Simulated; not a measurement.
## Two runs on Hg

System: Hg (4 atoms in the cell).
Method of run A: DFT PBE+D3(BJ), scalar-relativistic, plane waves, PAW, no spin polarisation.

The structure derives from a Materials Project entry. Text and figures count atoms from 1; the logs count them from 0 in places.

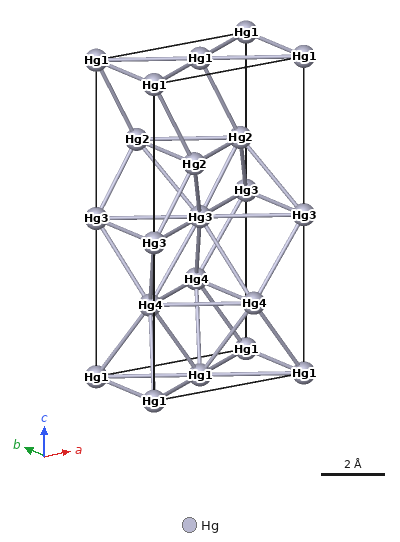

The input geometry (ball-and-stick view of the cell 2 times as large as that of the calculation, set on its symmetry axes, seen at an oblique angle; atoms are numbered from 1 in the order of the input).

### The input, run A
```yaml
crystal:
  lattice:
    - [3.3374995657, 0.0, 0.0]
    - [-1.6687497829, 2.890359409, 0.0]
    - [0.0, 0.0, 10.5882697919]
  atoms:
    - { symbol: Hg, position: [0.0, 0.0, 0.0] }
    - { symbol: Hg, position: [0.4616661489, 0.7308330744, 0.2740624029] }
    - { symbol: Hg, position: [0.0, 0.0, 0.5] }
    - { symbol: Hg, position: [0.6666666667, 0.3333333333, 0.75] }
basis:
  ecutwfc: 420
kpoints:
  mp_grid: { grid: [18, 18, 6] }
hamiltonian:
  xc: pbe
  dispersion: d3bj
scf:
  occupations: { method: gaussian, width: 0.15 }
output:
  forces: true
  stress: true
  eigenvalues: true
```

Hardware: 1 thread of an Arm (aarch64) CPU, shared host.

### Output, shortened to warnings, some set-up lines, iterations and results (run A)
```
Basis set: ecut = 420 eV, 2003 PW (Γ), exchange–correlation on 48×48×144 points (8 copies of the dense FFT grid, shifted against one another)
Symmetry: 2 space group operations
k-points: 524 of 1944 (time reversal used)
Initial density: superposition of atomic densities (neutral atoms: chi_scale 0, normalization atom), corrected by the library's trained network
[...]
SCF iter   1: F=—  HF=-55255.224675 eV  |F-HF|=—  |Δ(HF+E_count)|=         —  Δρ=1.92e-3  dr2=5.05e-3  ethr=1.77e-3  ⟨swp⟩=6.9  Hψ=88150  notcnv=0  defer=157
SCF iter   2: F=—  HF=-55255.226636 eV  |F-HF|=—  |Δ(HF+E_count)|=   1.96e-3  Δρ=1.15e-3  dr2=2.21e-3  ethr=6.31e-6  ⟨swp⟩=2.0  Hψ=40657  notcnv=0  defer=157
SCF iter   3: F=—  HF=-55255.226438 eV  |F-HF|=—  |Δ(HF+E_count)|=   1.98e-4  Δρ=2.85e-4  dr2=2.35e-4  ethr=2.77e-6  ⟨swp⟩=2.4  Hψ=35405  notcnv=0  defer=157
SCF iter   4: F=—  HF=-55255.226451 eV  |F-HF|=—  |Δ(HF+E_count)|=   1.30e-5  Δρ=9.00e-5  dr2=4.62e-5  ethr=2.94e-7  ⟨swp⟩=1.4  Hψ=25970  notcnv=0  defer=157
SCF iter   5: F=—  HF=-55255.226453 eV  |F-HF|=—  |Δ(HF+E_count)|=   2.26e-6  Δρ=4.28e-5  dr2=1.18e-5  ethr=5.77e-8  ⟨swp⟩=1.4  Hψ=24887  notcnv=0  defer=157
SCF iter   6: F=—  HF=-55255.226453 eV  |F-HF|=—  |Δ(HF+E_count)|=   6.68e-7  Δρ=2.06e-5  dr2=1.39e-6  ethr=1.48e-8  ⟨swp⟩=1.5  Hψ=24149  notcnv=0  defer=157
SCF iter   7: F=—  HF=-55255.226452 eV  |F-HF|=—  |Δ(HF+E_count)|=   7.19e-8  Δρ=7.64e-6  dr2=1.42e-7  ethr=1.74e-9  ⟨swp⟩=2.4  Hψ=39545  notcnv=0  defer=157
SCF iter   8: F=-55255.226453 eV  HF=-55255.226453 eV  |F-HF|=3.03e-9  |Δ(HF+E_count)|=   3.12e-8  Δρ=2.42e-6  dr2=1.43e-8  ethr=1.25e-10  ⟨swp⟩=8.6  Hψ=90897  notcnv=0
SCF 1 converged in 8 iterations: F = -55255.226453 eV  dr2 = 1.43e-8
SCF converged after 8 iterations
Free energy (F): -55255.226453 eV
Harris-Foulkes:  -55255.226453 eV  (|F-HF|=3.03e-9)
Internal energy: -55255.214308 eV  (E = F + TS)
E sigma→0 (E₀):  -55255.220380 eV
Entropy (-TS):   -0.012145 eV (-3.036 meV/atom)
Fermi energy:    13.141946 eV
--- Per-component energies (eV) ---
  E_band       = -1650.882238
  E_kinetic    = 2419.914538
  E_local      = -10610.181830  (includes V_loc(G=0)·N_el)
  E_nonlocal   = 289.875849
  E_hartree    = 4536.994526
  E_xc         = -883.055811
  E_vxc        = -1050.735854  (∫ρ·V_xc dr)
  E_paw        = -39780.870027  (= ΣΔE_a)
  E_vpaw       = -1773.745122  (= ΣTr[D̂ρ^β])
  E_aug_tail   = 0.003685  (compensation charges beyond the density's cutoff)
  E_ewald      = -11226.253582
  E_disp       = -1.641657  (pairwise vdW)
  E_smearing   = -0.012145  (= −TS)
  E_closure    = -0.000000  (closes the sum)
  Σ components = -55255.226453   (vs F -55255.226453, Δ=0.00e0)
--- Forces (eV/Å), atoms counted from 1 ---
  atom   1  Hg    -0.00266365    -0.00153786     0.19421221
  atom   2  Hg    -0.15591516    -0.09001766    -0.76510336
  atom   3  Hg     0.17162575     0.09908817     0.60081016
  atom   4  Hg    -0.01304612    -0.00753218    -0.02991582
  max |Σ_I F_I| component: 3.19e-6 eV/Å
--- Stress (GPa, compression-positive) ---
        0.638884       0.470204       0.704464
        0.470204       0.095939       0.406723
        0.704464       0.406723       0.987596
  P = ⅓ Tr σ = 0.5741 GPa (5.741 kbar)
```

The input of run B differs as follows (lines with − go, lines with + come):
```diff
-    - { symbol: Hg, position: [0.4616661489, 0.7308330744, 0.2740624029] }
+    - { symbol: Hg, position: [0.247778123, 0.6238890615, 0.2339583981] }
```

Predict how the results change.

With the same functional and potentials, run B lies 16.9 meV per atom lower. The pressure goes from 0.57 to 0.18 GPa. The largest force goes from 0.786 to 0.416 eV/Å. The SCF takes 7 iterations against 8.

### Output, shortened to warnings, some set-up lines, iterations and results (run B)
```
Basis set: ecut = 420 eV, 2003 PW (Γ), exchange–correlation on 48×48×144 points (8 copies of the dense FFT grid, shifted against one another)
Symmetry: 2 space group operations
k-points: 524 of 1944 (time reversal used)
Initial density: superposition of atomic densities (neutral atoms: chi_scale 0, normalization atom), corrected by the library's trained network
[...]
SCF iter   1: F=—  HF=-55255.291986 eV  |F-HF|=—  |Δ(HF+E_count)|=         —  Δρ=1.78e-3  dr2=3.41e-3  ethr=1.77e-3  ⟨swp⟩=6.9  Hψ=87756  notcnv=0  defer=155
SCF iter   2: F=—  HF=-55255.294097 eV  |F-HF|=—  |Δ(HF+E_count)|=   2.11e-3  Δρ=1.09e-3  dr2=1.58e-3  ethr=4.26e-6  ⟨swp⟩=2.0  Hψ=40766  notcnv=0  defer=156
SCF iter   3: F=—  HF=-55255.293998 eV  |F-HF|=—  |Δ(HF+E_count)|=   9.93e-5  Δρ=2.77e-4  dr2=1.38e-4  ethr=1.98e-6  ⟨swp⟩=2.3  Hψ=35369  notcnv=0  defer=156
SCF iter   4: F=—  HF=-55255.294023 eV  |F-HF|=—  |Δ(HF+E_count)|=   2.49e-5  Δρ=8.70e-5  dr2=3.11e-5  ethr=1.73e-7  ⟨swp⟩=2.4  Hψ=42067  notcnv=0  defer=156
SCF iter   5: F=—  HF=-55255.294023 eV  |F-HF|=—  |Δ(HF+E_count)|=   4.90e-7  Δρ=3.56e-5  dr2=6.65e-6  ethr=3.88e-8  ⟨swp⟩=2.4  Hψ=36250  notcnv=0  defer=156
SCF iter   6: F=—  HF=-55255.294023 eV  |F-HF|=—  |Δ(HF+E_count)|=   5.75e-8  Δρ=1.09e-5  dr2=8.49e-7  ethr=8.31e-9  ⟨swp⟩=2.0  Hψ=28290  notcnv=0  defer=156
SCF iter   7: F=-55255.294023 eV  HF=-55255.294023 eV  |F-HF|=2.46e-8  |Δ(HF+E_count)|=   6.08e-8  Δρ=5.38e-6  dr2=8.34e-8  ethr=1.25e-10  ⟨swp⟩=7.6  Hψ=105360  notcnv=0
SCF 1 converged in 7 iterations: F = -55255.294023 eV  dr2 = 8.34e-8
SCF converged after 7 iterations
Free energy (F): -55255.294023 eV
Harris-Foulkes:  -55255.294023 eV  (|F-HF|=2.46e-8)
Internal energy: -55255.282465 eV  (E = F + TS)
E sigma→0 (E₀):  -55255.288244 eV
Entropy (-TS):   -0.011558 eV (-2.889 meV/atom)
Fermi energy:    13.114767 eV
--- Per-component energies (eV) ---
  E_band       = -1649.412985
  E_kinetic    = 2419.706324
  E_local      = -10530.643196  (includes V_loc(G=0)·N_el)
  E_nonlocal   = 289.971152
  E_hartree    = 4498.037121
  E_xc         = -882.942265
  E_vxc        = -1050.570832  (∫ρ·V_xc dr)
  E_paw        = -39780.966785  (= ΣΔE_a)
  E_vpaw       = -1773.968049  (= ΣTr[D̂ρ^β])
  E_aug_tail   = 0.003662  (compensation charges beyond the density's cutoff)
  E_ewald      = -11266.807724
  E_disp       = -1.640755  (pairwise vdW)
  E_smearing   = -0.011558  (= −TS)
  E_closure    = -0.000000  (closes the sum)
  Σ components = -55255.294023   (vs F -55255.294023, Δ=0.00e0)
--- Forces (eV/Å), atoms counted from 1 ---
  atom   1  Hg    -0.03144101    -0.01815248    -0.28443198
  atom   2  Hg     0.02204316     0.01272663     0.41502637
  atom   3  Hg    -0.00026794    -0.00015469    -0.14799114
  atom   4  Hg     0.00966676     0.00558111     0.01739625
  max |Σ_I F_I| component: 9.79e-7 eV/Å
--- Stress (GPa, compression-positive) ---
       -0.006626      -0.307375       0.136448
       -0.307375       0.348301       0.078778
        0.136447       0.078778       0.187154
  P = ⅓ Tr σ = 0.1763 GPa (1.763 kbar)
```

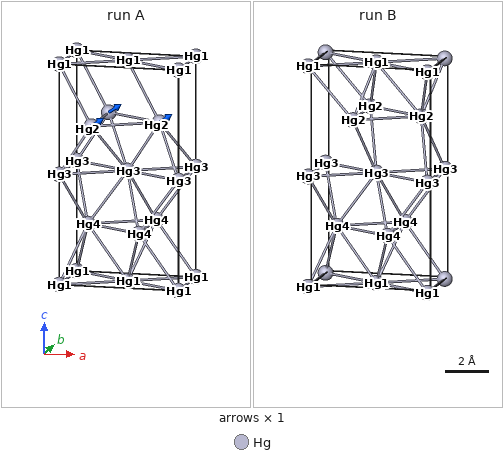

The two input geometries at one scale (ball-and-stick view of the cell 2 times as large as that of the calculation, set on its symmetry axes, seen slightly off an axis). The blue arrows on the first give the shifts of the atoms relative to the cell, at true length. The atom that moves furthest is Hg2 (0.75 Å). The cell doesn't change. Among the contacts that change: Hg2–Hg3 2.854 → 3.558 Å, Hg1–Hg2 3.604 → 3.072 Å.

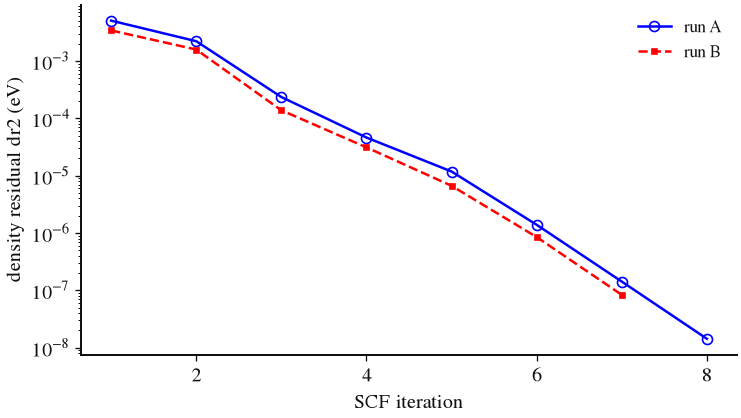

Convergence of the two runs: density residual dr2 against the SCF iteration. Run A takes 8 iterations in all, and run B takes 7.

### The two runs side by side

| quantity | run A | run B |
| --- | --- | --- |
| outcome | converged | converged |
| free energy per atom (eV) | −13813.8066 | −13813.8235 |
| energy per atom, smearing taken to zero (eV) | −13813.8051 | −13813.8221 |
| gap on the mesh (eV) | 0.00 | 0.00 |
| pressure (GPa) | 0.57 | 0.18 |
| largest force (eV/Å) | 0.786 | 0.416 |
| SCF iterations | 8 | 7 |
| irreducible k-points | 524 | 524 |
| plane waves at Γ | 2003 | 2003 |
| wall time (shared host) | 3.1 min | 3 min |

For both runs: Spin–orbit coupling is left out, which matters for Hg.
